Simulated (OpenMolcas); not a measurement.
# Eu²⁺ among point charges: CASSCF levels and susceptibility

Aim: the splitting of the states of Eu²⁺ in the field of 8 point charges, its lowest levels with spin-orbit coupling and its magnetic susceptibility.

Method: state-averaged CASSCF, spin-orbit coupling by RASSI with atomic mean-field integrals. Code: OpenMolcas 26.06.

## (1) The system

```
Species                           : Eu²⁺ (europium, Z = 63, 61 electrons)
Basis                             : ANO-RCC-VDZP [7s6p4d2f1g], 68 functions
Scalar Hamiltonian                : DKH2, point nucleus
Inactive shells                   : 1s 2s 2p 3s 3p 3d 4s 4p 4d 5s 5p
Active space                      : 7 electrons in 7 orbitals (4f)
Some configurations of this space : 4f⁷
Orbitals                          : optimised for the highest spin of each parity, averaged over all roots
```

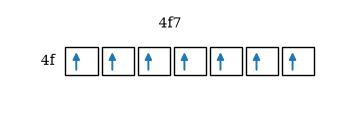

The shells outside the core, filled by Hund's rule for the drawing.

The ion sits among 8 point charges of -1 e arranged as a square antiprism (D4d), 2.3 Å from the ion, with a polar angle of 52.1° against the regular 57.3°.

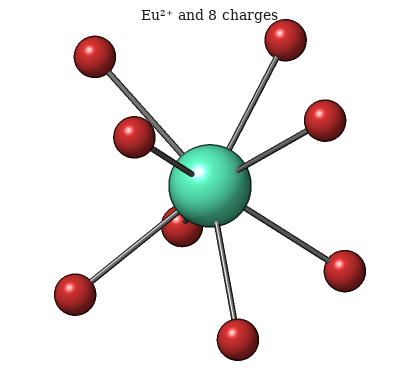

The ion and the point charges (red).

Each step is its own input file, run in one work folder so that later steps find the files of earlier ones. Only the result sections of each output are shown. Labels, J, g values, rates, χT and fits are worked out afterwards by a script from the matrices that RASSI stores.

## (2) GATEWAY and SEWARD: basis and integrals

Input file a.inp:

```
&GATEWAY
Coord
1

Eu 0.0 0.0 0.0
Basis=ANO-RCC-VDZP
Group=NoSym
NoMove
AngMom=0.0 0.0 0.0
AMFI
XField
8 Angstrom 0
1.677722 0.694935 1.411494 -1.000000
-0.694935 1.677722 1.411494 -1.000000
-1.677722 -0.694935 1.411494 -1.000000
0.694935 -1.677722 1.411494 -1.000000
1.677722 -0.694935 -1.411494 -1.000000
0.694935 1.677722 -1.411494 -1.000000
-1.677722 0.694935 -1.411494 -1.000000
-0.694935 -1.677722 -1.411494 -1.000000
&SEWARD
```

Run with:

```
> OMP_NUM_THREADS=1 MOLCAS_MEM=2252 MOLCAS_PROJECT=a pymolcas a.inp > a.log
```

The log of the run:

```text
Basis set label: EU.ANO-RCC...7S6P4D2F1G.

      Electronic valence basis set:
      ------------------
      Associated Effective Charge  63.000000 au
      Associated Actual Charge     63.000000 au
      Nuclear Model: Point charge

      Shell  nPrim  nBasis  Cartesian Spherical Contaminant
         s      25       7        X
         p      22       6        X
         d      15       4                 X
         f      11       2                 X
         g       4       1                 X
                  Relativistic Douglas-Kroll-Hess integrals:
                    - DKH order of Hamiltonian: 2
                    - DKH order of Properties : 0
                  Atomic mean-field integrals
```

## (3) CASSCF: octets, 1 root

Input file a.inp:

```
&RASSCF
FileOrb=start.orb
Symmetry=1
Spin=8
nActEl=7 0 0
Inactive=27
Ras2=7
CIRoot=1 1 1
SDav=1
CIMx=300
Iter=120 100
PrWF=0.3
OrbListing=Nothing
MaxOrb=0
>>> COPY $Project.JobIph JOB001
```

Run with:

```
> OMP_NUM_THREADS=1 MOLCAS_MEM=2252 MOLCAS_PROJECT=a pymolcas a.inp > a.log
```

start.orb holds the contracted functions of the basis, ordered by shell, or the orbitals of the step before.

The log of the run, shortened:

```text
[...]
      Number of active orbitals                  7
[...]
      Spin quantum number                      3.5
[...]
      Active orbitals                            7
[...]
      Number of CSFs                             1
      Number of root(s) required                 1
[...]
      Convergence after 12 iterations
[...]
      Natural orbitals and occupation numbers for root  1
      sym 1:   1.000000   1.000000   1.000000   1.000000   1.000000   1.000000   1.000000
::    RASSCF root number  1 Total energy: -10838.05456384
```

## (4) Reference wave functions, sextets, 48 roots

Input file a.inp:

```
&RASSCF
FileOrb=start.orb
Symmetry=1
Spin=6
nActEl=7 0 0
Inactive=27
Ras2=7
CIRoot=48 48 1
SDav=48
CIMx=300
Iter=120 100
PrWF=0.3
OrbListing=Nothing
MaxOrb=0
CIOnly
>>> COPY $Project.JobIph JOB002
```

Run with:

```
> OMP_NUM_THREADS=1 MOLCAS_MEM=2252 MOLCAS_PROJECT=a pymolcas a.inp > a.log
```

The log of the run, shortened:

```text
[...]
      Number of active orbitals                  7
[...]
      Spin quantum number                      2.5
[...]
      Active orbitals                            7
[...]
      Number of CSFs                            48
      Number of root(s) required                48
[...]
      Natural orbitals and occupation numbers for root  1
      sym 1:   1.000000   1.000000   1.000000   1.000000   1.000000   1.000000   1.000000
      Natural orbitals and occupation numbers for root  2
      sym 1:   1.022242   0.987422   1.004823   0.983321   0.994220   0.989613   1.018358
      Natural orbitals and occupation numbers for root  3
      sym 1:   1.018358   0.987422   0.994220   0.983321   1.004823   0.989613   1.022242
::    RASSCF root number  1 Total energy: -10837.88512098
::    RASSCF root number  2 Total energy: -10837.88492161
::    RASSCF root number  3 Total energy: -10837.88492161
[...]
::    RASSCF root number 27 Total energy: -10837.78051949
::    RASSCF root number 28 Total energy: -10837.77970126
::    RASSCF root number 29 Total energy: -10837.77968093
::    RASSCF root number 30 Total energy: -10837.77962436
```

CIOnly: the orbitals of an earlier block are kept, and only the CI is solved.

## (5) RASSI: spin-orbit coupling between the states

Input file a.inp:

```
&RASSI
NrOfJobIphs=2 1 21
1
1 2 3 4 5 6 7 8 9 10 11 12 13 14 15 16 17 18 19 20 21
IphNames
JOB001
JOB002
EJob
SpinOrbit
DIPRint=1.0
SOCoupling=1000.0
Subsets=2
Property=9
'ANGMOM' 1 'ANGMOM' 2 'ANGMOM' 3 'MLTPL  1' 1 'MLTPL  1' 2 'MLTPL  1' 3
'AMFI' 1 'AMFI' 2 'AMFI' 3
SOProperty=3
'ANGMOM' 1 'ANGMOM' 2 'ANGMOM' 3
```

Run with:

```
> OMP_NUM_THREADS=1 MOLCAS_MEM=2252 MOLCAS_PROJECT=a pymolcas a.inp > a.log
```

The log of the run, shortened:

```text
SPIN-FREE ENERGIES:
  (Shifted by EMIN (a.u.) =     -10838.0545638360)
 SF State       Relative EMIN(au)   Rel lowest level(eV)    D:o, cm**(-1)      L_eff
     1             0.0000000000        0.0000000000              0.0000         0.0
     2             0.1694428609        4.6107751358          37188.4094         1.0
     3             0.1696422272        4.6162001685          37232.1653         1.0
     4             0.1696422272        4.6162001685          37232.1653         1.0
     5             0.1809779546        4.9246610247          39720.0699         6.0
     6             0.1809779546        4.9246610247          39720.0699         6.0
     7             0.1812957903        4.9333097749          39789.8267         6.0
     8             0.1812957903        4.9333097749          39789.8267         6.0
     9             0.1814760001        4.9382135321          39829.3782         6.0
    10             0.1814951220        4.9387338655          39833.5750         6.0
[...]
Eigenvalues of complex Hamiltonian:
   -----------------------------------
  (Shifted by EMIN (a.u.) =     -10838.0545638360)
 SO State       Relative EMIN(au)   Rel lowest level(eV)    D:o, cm**(-1)     J-value
     1            -0.0028831956        0.0000000000              0.0000         1.4
     2            -0.0028831956        0.0000000000              0.0000         1.4
     3            -0.0028798213        0.0000918187              0.7406         2.6
     4            -0.0028798213        0.0000918187              0.7406         2.6
     5            -0.0028775686        0.0001531172              1.2350         3.2
     6            -0.0028775686        0.0001531172              1.2350         3.2
     7            -0.0028764413        0.0001837940              1.4824         3.5
     8            -0.0028764413        0.0001837940              1.4824         3.5
     9             0.1656733291        4.5866566972          36993.8811         1.2
    10             0.1656733291        4.5866566972          36993.8811         1.2
    11             0.1659748341        4.5948610653          37060.0538         2.1
[...]
```

Time for these steps: 43 s (1 thread of Intel Xeon Platinum 8559C (Emerald Rapids), shared host).

Spin-free states:

```tsv
state	degeneracy	E (cm-1)	free-ion L (%)
octet	1	0	S (100)
sextet	1	37188	P (100)
sextet	2	37232	P (100)
sextet	2	39720	I (100)
sextet	2	39790	I (100)
sextet	1	39829	I (100)
sextet	2	39834	I (100)
sextet	1	39839	I (100)
sextet	1	39841	I (100)
sextet	2	39842	I (100)
sextet	2	39850	I (100)
sextet	1	44590	D (100)
sextet	2	44664	D (100)
sextet	2	44744	D (100)
```

With spin-orbit coupling:

```csv
E (cm-1),Degeneracy,2S+1,J,abs mJ (%),g
0.0,2,8,3.50,7/2 (100),0.00 0.00 13.98
0.7,2,8,3.50,5/2 (100),0.00 0.00 9.99
1.2,2,8,3.50,3/2 (100),0.00 0.00 5.99
1.5,2,8,3.50,1/2 (100),2.00 7.99 7.99
36994,2,6,2.50,5/2 (100),0.00 0.00 9.28
37060,2,6,2.47,3/2 (100),0.00 0.00 5.14
37104,2,6,2.49,1/2 (100),1.56 5.36 5.36
37407,2,6,1.62,1/2 (100),2.59 4.57 4.57
37475,2,6,1.73,3/2 (100),0.00 0.00 7.27
37510,2,6,3.50,7/2 (100),0.00 0.00 11.95
37589,2,6,3.50,5/2 (100),0.00 0.00 8.59
37652,2,6,3.40,3/2 (100),0.00 0.00 5.44
37676,2,6,3.44,1/2 (100),1.81 6.77 6.77
40335,2,6,6.60,13/2 (100),0.00 0.00 14.44
40335,2,6,5.70,11/2 (100),0.00 0.00 10.37
40338,2,6,7.50,15/2 (100),0.00 0.00 18.47
40339,2,6,4.76,9/2 (100),0.00 0.00 6.27
40345,2,6,3.73,7/2 (100),0.00 0.00 2.14
40353,2,6,8.50,17/2 (100),0.00 0.00 22.01
40403,2,6,8.49,15/2 (100),0.00 0.00 19.54
40417,2,6,7.65,13/2 (100),0.00 0.00 15.79
40427,2,6,6.82,11/2 (100),0.00 0.00 11.97
40437,2,6,5.97,9/2 (100),0.12 0.12 8.08
40446,2,6,5.08,7/2 (100),0.25 0.25 4.13
```

Principal g values are given for doublets only; a zero marks a field direction without first-order Zeeman splitting.

Powder χT (cm³ K/mol): 7.82 at 2 K, 7.85 at 5 K, 7.86 at 10 K, 7.86 at 20 K, 7.86 at 50 K, 7.86 at 100 K, 7.86 at 150 K, 7.86 at 200 K, 7.86 at 250 K, 7.86 at 300 K.

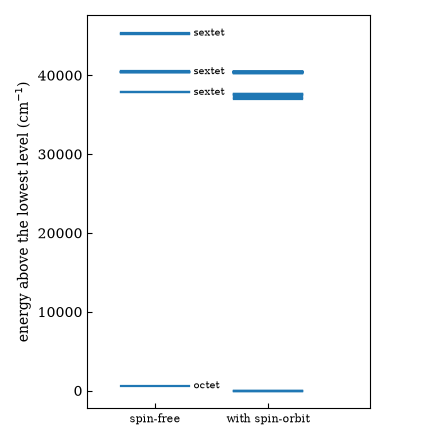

The states in the field without (left) and with (right) spin-orbit coupling.

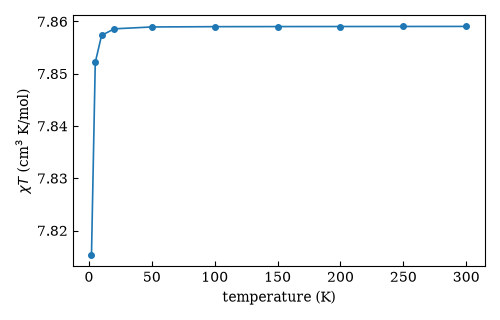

χT against temperature.

Stevens parameters of the J = 7/2 multiplet, 1 cm⁻¹ wide (cm⁻¹): B20 = -4.118e-02.

## (6) Outcome

```
                 quantity                              value
                   method                             CASSCF
   spin-free ground state  octet, 1-fold in its orbital part
             lowest level      2-fold, g = 0.00, 0.00, 13.98
               next level                           0.7 cm⁻¹
              χT at 300 K                     7.86 cm³ K/mol
effective moment at 300 K                            7.93 μB
```

What this shows: The spin-free ground state (octet) comes to 100 % from free-ion S terms and keeps the highest spin of the shell. The sextets rest on orbitals optimised for another spin in at least one step, which raises them against the optimised states. Not all states of the active space went into the spin-orbit step. Terms of lower spin are left out of the spin-orbit mixing, so the small splitting that they give the half-filled shell's ground term is missing or unsound. High states of lower spin are left out of the spin-orbit mixing, and CASSCF puts spin-flip levels too high. This is an electrostatic model: the charges have no orbitals.
